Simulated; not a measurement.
# Li15Pd4: relaxation and properties, part 2 of 3

This session takes Li15Pd4 and sets out to find the equilibrium cell and see whether it has a gap, which orbitals make up the states near it and how charge is shared.

DFT LDA, scalar-relativistic, plane waves, PAW.

**3. Full relaxation**

Input file input.yaml:

```yaml
crystal:
  lattice:
    - [-5.2793235167, 5.2793235167, 5.2793235167]
    - [5.2793235167, -5.2793235167, 5.2793235167]
    - [5.2793235167, 5.2793235167, -5.2793235167]
  atoms:
    - { symbol: Li, position: [0.75, 0.375, 0.625] }
    - { symbol: Li, position: [0.25, 0.125, 0.875] }
    - { symbol: Li, position: [0.375, 0.625, 0.75] }
    - { symbol: Li, position: [0.125, 0.875, 0.25] }
    - { symbol: Li, position: [0.875, 0.25, 0.125] }
    - { symbol: Li, position: [0.625, 0.75, 0.375] }
    - { symbol: Li, position: [0.61591006, 0.3407184, 0.03580832] }
    - { symbol: Li, position: [0.88408994, 0.91989826, 0.72480834] }
    - { symbol: Li, position: [0.69508992, 0.1592816, 0.77519166] }
    - { symbol: Li, position: [0.80491008, 0.58010174, 0.46419168] }
    - { symbol: Li, position: [0.38408994, 0.22480834, 0.41989826] }
    - { symbol: Li, position: [0.11591006, 0.53580832, 0.8407184] }
    - { symbol: Li, position: [0.30491008, 0.96419168, 0.08010174] }
    - { symbol: Li, position: [0.19508992, 0.27519166, 0.6592816] }
    - { symbol: Li, position: [0.91989826, 0.72480834, 0.88408994] }
    - { symbol: Li, position: [0.3407184, 0.03580832, 0.61591006] }
    - { symbol: Li, position: [0.58010174, 0.46419168, 0.80491008] }
    - { symbol: Li, position: [0.1592816, 0.77519166, 0.69508992] }
    - { symbol: Li, position: [0.53580832, 0.8407184, 0.11591006] }
    - { symbol: Li, position: [0.22480834, 0.41989826, 0.38408994] }
    - { symbol: Li, position: [0.27519166, 0.6592816, 0.19508992] }
    - { symbol: Li, position: [0.96419168, 0.08010174, 0.30491008] }
    - { symbol: Li, position: [0.46419168, 0.80491008, 0.58010174] }
    - { symbol: Li, position: [0.77519166, 0.69508992, 0.1592816] }
    - { symbol: Li, position: [0.72480834, 0.88408994, 0.91989826] }
    - { symbol: Li, position: [0.03580832, 0.61591006, 0.3407184] }
    - { symbol: Li, position: [0.08010174, 0.30491008, 0.96419168] }
    - { symbol: Li, position: [0.6592816, 0.19508992, 0.27519166] }
    - { symbol: Li, position: [0.41989826, 0.38408994, 0.22480834] }
    - { symbol: Li, position: [0.8407184, 0.11591006, 0.53580832] }
    - { symbol: Pd, position: [0.91160602, 0.5, 0.0] }
    - { symbol: Pd, position: [0.58839398, 0.58839398, 0.58839398] }
    - { symbol: Pd, position: [0.5, 0.0, 0.91160602] }
    - { symbol: Pd, position: [0.0, 0.91160602, 0.5] }
    - { symbol: Pd, position: [0.08839398, 0.08839398, 0.08839398] }
    - { symbol: Pd, position: [0.41160602, 0.5, 0.0] }
    - { symbol: Pd, position: [0.5, 0.0, 0.41160602] }
    - { symbol: Pd, position: [0.0, 0.41160602, 0.5] }
basis:
  ecutwfc: 420
kpoints:
  mp_grid: { grid: [6, 6, 6] }
hamiltonian:
  xc: lda
scf:
  occupations: { method: gaussian, width: 0.1 }
output:
  forces: true
  stress: true
  eigenvalues: true
  write_density: true
  write_potential: true
  elf: true
  volumetric_format: npy
relax:
  adjacent_minimum: "off"
  f_tol: 0.005
  max_steps: 80
  cell: { stress_tol: 0.05 }
```

Run with:

```bash
$ dft run input.yaml --threads 8 --pin off --max-ram 22528MiB --backend cpu --events-out ev --progress --plain --runs-dir out
```

Log:

```text
Warning: RAYON_NUM_THREADS=8 ignored (pool sized by the plan → 8); use --threads N
Engine: dft, x86_64-unknown-linux-gnu
Pseudopotentials: kind: paw
Pseudopotential: Li, paw, valence charge 3, recommended cutoff 420 eV (normal), Li.paw
Pseudopotential: Pd, paw, valence charge 18, recommended cutoff 420 eV (normal), Pd.paw
Functional definition: SPW92
  exchange = slater_x
  correlation = pw_c
Crystal: 38 atoms, lattice volume = 588.566 Å³
Basis set: ecut = 420 eV, 11489 PW (Γ)
Bands: 155, of which v1, the nominal top of the filled ones, is band 117 counted from 1 (116 counted from 0)
Symmetry: 24 space group operations
Space group: I-43d (ITA 220), of the structure as read, at distance tolerance 8.4e-5 Å
k-points: 16 of 216 (time reversal used)
Non-local potential: Li, projectors of the file, l = 0: 3, l = 1: 2, l = 2: 1
Non-local potential: Pd, projectors of the file, l = 0: 2, l = 1: 2, l = 2: 2, l = 3: 1
PAW form: soft (Blöchl's): semilocal exchange-correlation on the pseudo side does not see the compensation charge
PAW frozen core: Pd, regenerated for the run's functional, and the local potential with it (the file was generated under x = pbe(κ = 0.804, μ = 0.2195149727645171), c = pbe(β = 0.06672455060314922))
PAW one-centre angular grid: Li, 110 points (default); XC on 64 Gauss nodes
PAW one-centre angular grid: Pd, 590 points (default); XC on 64 Gauss nodes
Initial density: superposition of atomic densities (neutral atoms: chi_scale 0, normalization atom), corrected by the library's trained network
Initial wavefunctions: pseudopotential atomic-orbital guess
Functional: x = slater, c = lda
SCF iter   1: F=—  HF=-60815.336001 eV  |F-HF|=—  |Δ(HF+E_count)|=         —  Δρ=6.01e-3  dr2=8.98e-2  ethr=1.77e-3  ⟨swp⟩=7.1  Hψ=10639  notcnv=0  defer=170
preconditioner: auto → Kerker (q_TF=auto, 2.340 Å⁻¹)  [metal: Δε(μ)=0.012 eV  Ē_g=5.549 eV  σ=0.100 eV  W_gap=0.07  n_scr=134 (ndim 8)  ℏωp=16.1 eV  f_vac=0.000  D(μ)=10.37/eV (n_scr^D=54)]
SCF iter   2: F=—  HF=-60815.207440 eV  |F-HF|=—  |Δ(HF+E_count)|=   1.29e-1  Δρ=2.71e-3  dr2=1.64e-2  ethr=3.84e-5  ⟨swp⟩=2.7  Hψ=4216  notcnv=0  defer=180
SCF iter   3: F=—  HF=-60815.184138 eV  |F-HF|=—  |Δ(HF+E_count)|=   2.33e-2  Δρ=4.48e-4  dr2=1.25e-3  ethr=7.02e-6  ⟨swp⟩=2.0  Hψ=3386  notcnv=0  defer=180
SCF iter   4: F=—  HF=-60815.184169 eV  |F-HF|=—  |Δ(HF+E_count)|=   3.13e-5  Δρ=1.57e-4  dr2=2.95e-4  ethr=5.33e-7  ⟨swp⟩=2.0  Hψ=2749  notcnv=0  defer=180
SCF iter   5: F=—  HF=-60815.184136 eV  |F-HF|=—  |Δ(HF+E_count)|=   3.29e-5  Δρ=3.59e-5  dr2=8.73e-6  ethr=1.26e-7  ⟨swp⟩=2.0  Hψ=2904  notcnv=0  defer=180
SCF iter   6: F=—  HF=-60815.183481 eV  |F-HF|=—  |Δ(HF+E_count)|=   6.55e-4  Δρ=8.64e-6  dr2=6.63e-7  ethr=3.73e-9  ⟨swp⟩=2.0  Hψ=2908  notcnv=0  defer=180
SCF iter   7: F=-60815.183481 eV  HF=-60815.183481 eV  |F-HF|=2.17e-9  |Δ(HF+E_count)|=  5.82e-10  Δρ=2.17e-6  dr2=3.45e-8  ethr=4.27e-11  ⟨swp⟩=15.9  Hψ=17117  notcnv=0
SCF 1 converged in 7 iterations: F = -60815.183481 eV  dr2 = 3.45e-8
relax step   1: F+E_penalty+E_count = -60815.18348121 eV  Δ(F+E_penalty+E_count) = +0.000e0 eV  max|allowed force component| = 2.783e-2 eV/Å  Δτ_max = 0.0000 Å  P = -2.252 GPa  Ω = 588.566 Å³  (7 SCF iters, dr2 threshold 1.00e-7 eV, accepted)
[... 13 lines left out ...]
relax step   2: F+E_penalty+E_count = -60815.44407166 eV  Δ(F+E_penalty+E_count) = -2.606e-1 eV  max|allowed force component| = 2.518e-2 eV/Å  Δτ_max = 0.0193 Å  P = +0.868 GPa  Ω = 536.604 Å³  energy of the carried Pulay correction = +2.835e-3 eV  (6 SCF iters, dr2 threshold 3.80e-6 eV, accepted)
[... 11 lines left out ...]
relax step   3: F+E_penalty+E_count = -60815.47728124 eV  Δ(F+E_penalty+E_count) = -3.321e-2 eV  max|allowed force component| = 7.093e-3 eV/Å  Δτ_max = 0.0086 Å  P = -0.085 GPa  Ω = 550.059 Å³  energy of the carried Pulay correction = +2.076e-3 eV  (6 SCF iters, dr2 threshold 1.88e-6 eV, accepted)
[... 10 lines left out ...]
relax step   4: F+E_penalty+E_count = -60815.47779944 eV  Δ(F+E_penalty+E_count) = -5.182e-4 eV  max|allowed force component| = 3.490e-3 eV/Å  Δτ_max = 0.0030 Å  P = -0.008 GPa  Ω = 549.094 Å³  energy of the carried Pulay correction = +2.130e-3 eV  (6 SCF iters, dr2 threshold 1.80e-8 eV, accepted)
[... 11 lines left out ...]
relax step   5: F+E_penalty+E_count = -60815.47533002 eV  Δ(F+E_penalty+E_count) = +2.469e-3 eV  max|allowed force component| = 3.461e-3 eV/Å  Δτ_max = 0.0000 Å  P = -0.005 GPa  Ω = 549.094 Å³  stress off target by 4.88e-3 GPa  SCF on the basis re-selected at this cell (its energy is not comparable with the rows above)  (6 SCF iters)
basis re-selected at this cell: Δ(F+E_penalty+E_count) = +2.469e-3 eV, ΔP = +0.003 GPa vs the last step (what re-selecting the basis moved, of the pressure what is left beyond the Pulay correction that the steps carried, after the strain that the cell walked since its last selection, with what the two solves' SCF thresholds leave and, on support functions, any second-order correction that the steps lacked; it is no measure of the basis error at this ecutwfc). The dense FFT grid was sized anew with the basis: this SCF ran on 60×60×60 points, the steps before it on 64×64×64, so part of this shift can come from that change (see relax.cell in the input reference). This SCF's stress stands 4.88e-3 GPa from its target on what of the cell is left free (relax.cell.stress_tol is 5.00e-2 GPa) and its largest allowed force component is 3.46e-3 eV/Å (relax.f_tol is 5.00e-3 eV/Å): within both
SCF converged after 6 iterations
Free energy (F): -60815.475330 eV
Harris-Foulkes:  -60815.475330 eV  (|F-HF|=7.28e-12)
Internal energy: -60815.424981 eV  (E = F + TS)
E sigma→0 (E₀):  -60815.450155 eV
Entropy (-TS):   -0.050349 eV (-1.325 meV/atom)
Fermi energy:    5.782583 eV
--- Per-component energies (eV) ---
  E_band       = -5340.525493
  E_kinetic    = 4810.281995
  E_local      = -28678.001348  (includes V_loc(G=0)·N_el)
  E_nonlocal   = 791.011445
  E_hartree    = 11429.568303
  E_xc         = -1660.755740
  E_vxc        = -2106.781144  (∫ρ·V_xc dr)
  E_paw        = -29546.615576  (= ΣΔE_a)
  E_vpaw       = -3016.175315  (= ΣTr[D̂ρ^β])
  E_aug_tail   = 0.002045  (compensation charges beyond the density's cutoff)
  E_ewald      = -17966.361974
  E_core_change = 5.445870  (= ΣΔE_core)
  E_smearing   = -0.050349  (= −TS)
  E_closure    = 0.000000  (closes the sum)
  Σ components = -60815.475330   (vs F -60815.475330, Δ=0.00e0)
--- Forces (eV/Å), atoms counted from 1 ---
  atom   1  Li     0.00000000     0.00000000     0.00000000
  atom   2  Li     0.00000000    -0.00000000     0.00000000
  atom   3  Li     0.00000000    -0.00000000    -0.00000000
  atom   4  Li    -0.00000000     0.00000000    -0.00000000
  atom   5  Li     0.00000000     0.00000000     0.00000000
  atom   6  Li     0.00000000    -0.00000000    -0.00000000
  atom   7  Li     0.00182789     0.00170075    -0.00346095
  atom   8  Li     0.00182789    -0.00170075     0.00346095
  atom   9  Li    -0.00182789     0.00170075     0.00346095
  atom  10  Li    -0.00182789    -0.00170075    -0.00346095
  atom  11  Li     0.00182789     0.00346095    -0.00170075
  atom  12  Li     0.00182789    -0.00346095     0.00170075
  atom  13  Li    -0.00182789    -0.00346095    -0.00170075
  atom  14  Li    -0.00182789     0.00346095     0.00170075
  atom  15  Li    -0.00170075     0.00346095     0.00182789
  atom  16  Li     0.00170075    -0.00346095     0.00182789
  atom  17  Li    -0.00170075    -0.00346095    -0.00182789
  atom  18  Li     0.00170075     0.00346095    -0.00182789
  atom  19  Li    -0.00346095     0.00170075     0.00182789
  atom  20  Li     0.00346095    -0.00170075     0.00182789
  atom  21  Li     0.00346095     0.00170075    -0.00182789
  atom  22  Li    -0.00346095    -0.00170075    -0.00182789
  atom  23  Li    -0.00346095    -0.00182789    -0.00170075
  atom  24  Li     0.00346095    -0.00182789     0.00170075
  atom  25  Li     0.00346095     0.00182789    -0.00170075
  atom  26  Li    -0.00346095     0.00182789     0.00170075
  atom  27  Li    -0.00170075    -0.00182789    -0.00346095
  atom  28  Li     0.00170075    -0.00182789     0.00346095
  atom  29  Li    -0.00170075     0.00182789     0.00346095
  atom  30  Li     0.00170075     0.00182789    -0.00346095
  atom  31  Pd     0.00031079    -0.00031079    -0.00031079
  atom  32  Pd     0.00031079     0.00031079     0.00031079
  atom  33  Pd    -0.00031079    -0.00031079     0.00031079
  atom  34  Pd    -0.00031079     0.00031079    -0.00031079
  atom  35  Pd     0.00031079     0.00031079     0.00031079
  atom  36  Pd     0.00031079    -0.00031079    -0.00031079
  atom  37  Pd    -0.00031079    -0.00031079     0.00031079
  atom  38  Pd    -0.00031079     0.00031079    -0.00031079
  max |Σ_I F_I| component: 9.12e-17 eV/Å
--- Stress (GPa, compression-positive) ---
       -0.004875      -0.000000      -0.000000
        0.000000      -0.004875       0.000000
       -0.000000       0.000000      -0.004875
  P = ⅓ Tr σ = -0.0049 GPa (-0.049 kbar)
--- Band table (eV; the first three rows and the last of 16) ---
  k-point 0: bands = ["-78.1318", "-78.1318", "-78.1318", "-78.1318", "-78.1318", "-78.1318", "-78.1318", "-78.1318", "-43.9341", "-43.9341", "-43.9340", "-43.9340", "-43.9340", "-43.9334", "-43.9333", "-43.9333", "-43.9333", "-43.9332", "-43.9332", "-43.9332", "-43.9332", "-43.9332", "-43.9328", "-43.9328", "-43.9328", "-43.9326", "-43.9326", "-43.9326", "-43.9323", "-43.9322", "-43.9322", "-43.9322", "-39.1342", "-39.1108", "-39.1108", "-39.1108", "-39.1080", "-39.1080", "-39.0910", "-39.0910", "-39.0910", "-39.0906", "-39.0874", "-39.0874", "-39.0874", "-39.0767", "-39.0701", "-39.0701", "-39.0660", "-39.0660", "-39.0660", "-39.0630", "-39.0630", "-39.0630", "-39.0605", "-39.0605", "-39.0555", "-39.0555", "-39.0555", "-39.0551", "-39.0551", "-39.0551", "1.1410", "2.3377", "2.3377", "2.3377", "2.4289", "2.4289", "2.4289", "2.7381", "2.7381", "2.7694", "2.8628", "2.8628", "2.9015", "2.9015", "2.9015", "2.9884", "3.0141", "3.0141", "3.0141", "3.1084", "3.1084", "3.1396", "3.1396", "3.1396", "3.1778", "3.1778", "3.1778", "3.1787", "3.1787", "3.1787", "3.2736", "3.2736", "3.3317", "3.3317", "3.3317", "3.3972", "3.3972", "3.3972", "3.4109", "3.4109", "3.4109", "3.5197", "3.6742", "3.6742", "3.6742", "3.7301", "3.7301", "3.7301", "4.1472", "4.1472", "4.2938", "4.2938", "4.2938", "4.9358", "6.0318", "6.0318", "6.0318", "6.7485", "6.7485", "7.1323", "7.1323", "7.1323", "7.1393", "7.2212", "7.2212", "7.2212", "7.3034", "7.3034", "7.5078", "7.5078", "7.5078", "8.8211", "8.8211", "8.8211", "9.6141", "9.6141", "9.6141", "10.2665", "10.2665", "10.3261", "10.3261", "10.3261", "10.7250", "10.9944", "11.5299", "11.5299", "11.5299", "11.5752", "11.5752", "11.5752", "11.7714", "11.7714", "12.3246"]
[... 3 lines left out ...]
--- Relaxed structure (4 steps of the walk, 4 accepted, 1 SCFs on fresh bases) ---
  F+E_penalty+E_count = -60815.47533002 eV   max|allowed force component| = 3.461e-3 eV/Å   (the final SCF, on the basis selected at the relaxed cell)
  cell:  # Å, volume = 549.0936 Å³
    - [-5.158563836762238, 5.158563836762238, 5.158563836762238]
    - [5.158563836762238, -5.158563836762238, 5.158563836762238]
    - [5.158563836762238, 5.158563836762238, -5.158563836762238]
  atoms:
    - { symbol: Li, position: [0.7500000000000002, 0.3750000000000001, 0.6250000000000001] }
    - { symbol: Li, position: [0.2500000000000001, 0.125, 0.8750000000000001] }
    - { symbol: Li, position: [0.3750000000000001, 0.6250000000000001, 0.7500000000000002] }
    - { symbol: Li, position: [0.12500000000000006, 0.8750000000000002, 0.2500000000000001] }
    - { symbol: Li, position: [0.8750000000000001, 0.2500000000000001, 0.125] }
    - { symbol: Li, position: [0.6250000000000001, 0.7500000000000002, 0.3750000000000001] }
    - { symbol: Li, position: [0.6173878455159049, 0.342125198830722, 0.036975786094783344] }
    - { symbol: Li, position: [0.8826121544840952, 0.9195879405788786, 0.7247373533148174] }
    - { symbol: Li, position: [0.6948505872640613, 0.15787480116927805, 0.7752626466851827] }
    - { symbol: Li, position: [0.8051494127359387, 0.5804120594211215, 0.46302421390521664] }
    - { symbol: Li, position: [0.38261215448409525, 0.22473735331481723, 0.41958794057887866] }
    - { symbol: Li, position: [0.11738784551590482, 0.5369757860947835, 0.842125198830722] }
    - { symbol: Li, position: [0.3051494127359386, 0.9630242139052168, 0.0804120594211214] }
    - { symbol: Li, position: [0.1948505872640614, 0.2752626466851828, 0.6578748011692781] }
    - { symbol: Li, position: [0.9195879405788786, 0.7247373533148174, 0.8826121544840952] }
    - { symbol: Li, position: [0.342125198830722, 0.036975786094783344, 0.6173878455159049] }
    - { symbol: Li, position: [0.5804120594211215, 0.46302421390521664, 0.8051494127359387] }
    - { symbol: Li, position: [0.157874801169278, 0.7752626466851827, 0.6948505872640613] }
    - { symbol: Li, position: [0.5369757860947835, 0.842125198830722, 0.11738784551590481] }
    - { symbol: Li, position: [0.22473735331481723, 0.41958794057887866, 0.38261215448409525] }
    - { symbol: Li, position: [0.2752626466851828, 0.6578748011692781, 0.1948505872640614] }
    - { symbol: Li, position: [0.9630242139052168, 0.0804120594211215, 0.30514941273593865] }
    - { symbol: Li, position: [0.46302421390521664, 0.8051494127359387, 0.5804120594211215] }
    - { symbol: Li, position: [0.7752626466851827, 0.6948505872640613, 0.15787480116927805] }
    - { symbol: Li, position: [0.7247373533148175, 0.8826121544840952, 0.9195879405788786] }
    - { symbol: Li, position: [0.03697578609478337, 0.6173878455159049, 0.342125198830722] }
    - { symbol: Li, position: [0.0804120594211214, 0.3051494127359387, 0.9630242139052168] }
    - { symbol: Li, position: [0.6578748011692781, 0.19485058726406143, 0.27526264668518285] }
    - { symbol: Li, position: [0.41958794057887866, 0.38261215448409525, 0.22473735331481723] }
    - { symbol: Li, position: [0.8421251988307219, 0.11738784551590477, 0.5369757860947835] }
    - { symbol: Pd, position: [0.9117329277215575, 0.5000000000000001, 0.0] }
    - { symbol: Pd, position: [0.5882670722784428, 0.5882670722784428, 0.5882670722784428] }
    - { symbol: Pd, position: [0.5000000000000001, 0.0, 0.9117329277215575] }
    - { symbol: Pd, position: [0.0, 0.9117329277215575, 0.5000000000000001] }
    - { symbol: Pd, position: [0.08826707227844276, 0.08826707227844276, 0.08826707227844276] }
    - { symbol: Pd, position: [0.41173292772155734, 0.5000000000000001, 0.0] }
    - { symbol: Pd, position: [0.5000000000000001, 0.0, 0.41173292772155734] }
    - { symbol: Pd, position: [0.0, 0.41173292772155734, 0.5000000000000001] }
```

Wall time 2.1 min (8 threads of Intel Xeon at 2.70GHz, shared host); peak memory 3.8 GiB.

The steps of the relaxation:

| step | energy from step 1 (eV/cell) | largest force component (eV/Å) | pressure (GPa) | volume (Å³) |
| --- | --- | --- | --- | --- |
| 1 | 0.0000 | 0.0278 | -2.25 | 588.57 |
| 2 | -0.2606 | 0.0252 | 0.87 | 536.60 |
| 3 | -0.2938 | 0.0071 | -0.08 | 550.06 |
| 4 | -0.2943 | 0.0035 | -0.01 | 549.09 |
| 5 | -0.2918 | 0.0035 | 0.00 | 549.09 |

Step 1 is the start. Step 5 repeats the geometry before it on a plane-wave basis chosen anew for that cell, so its energy need not be comparable with the rows above.

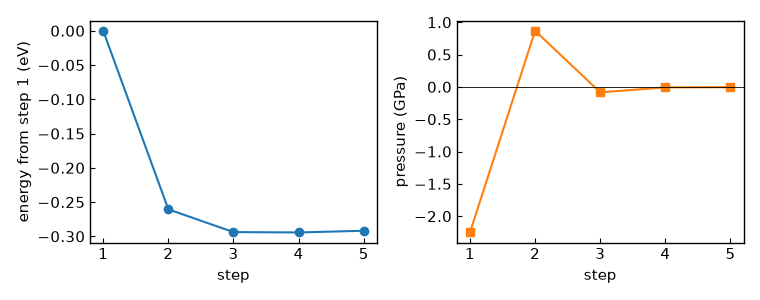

Energy and pressure along the relaxation.

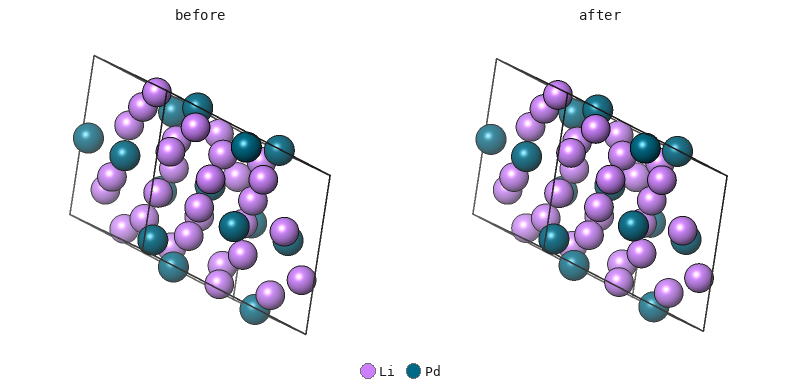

The structure before (left) and after (right) the relaxation, drawn at the same scale.

|  | before | after | change |
| --- | --- | --- | --- |
| a (Å) | 9.144 | 8.935 | -2.3 % |
| b (Å) | 9.144 | 8.935 | -2.3 % |
| c (Å) | 9.144 | 8.935 | -2.3 % |
| volume (Å³/atom) | 15.49 | 14.45 | -6.7 % |
| shortest distance (Å) | 2.599 | 2.549 | -1.9 % |
| space group (0.01 Å) | I-43d | I-43d | same |

Forces and stress were held to the start's 24 operations: a distortion of lower symmetry was not tested.

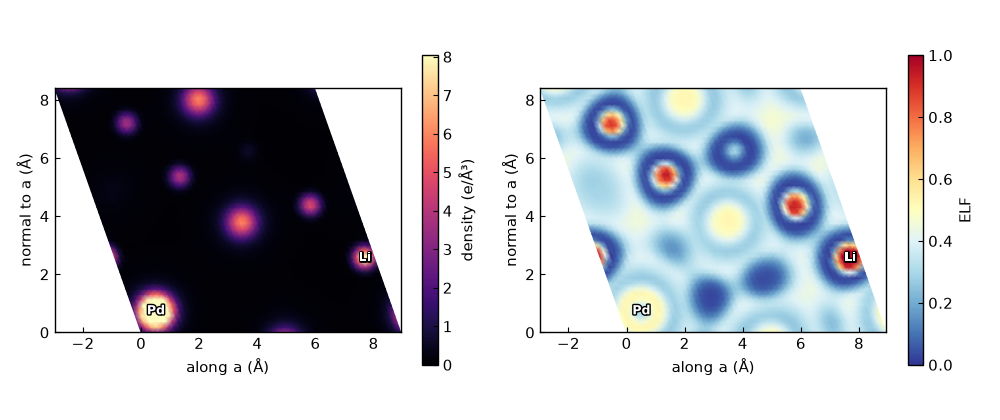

Density (left) and ELF (right) in a lattice plane of the grid's cell (edges 8.93 and 8.93 Å, at 0.080 of the third edge), which holds Li and Pd. Only atoms in the plane are labelled; the density scale stops at 8.04 e/Å³. Both are smooth fields of the valence electrons: close to the nuclei they are not physical.

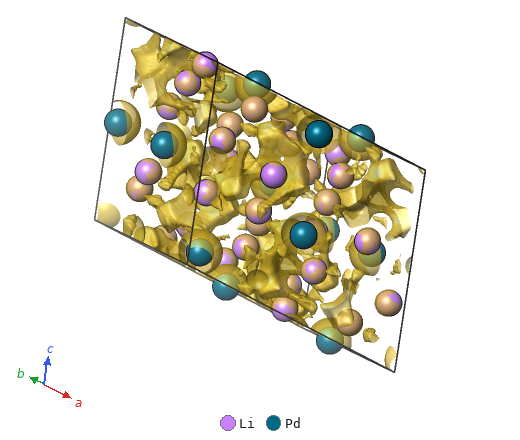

Surface of ELF = 0.41, drawn in one cell.

Maxima of ELF outside the ion cores: 0.47 between the atoms, 1.7 Å from Li.

(Continued in part 3 of 3.)
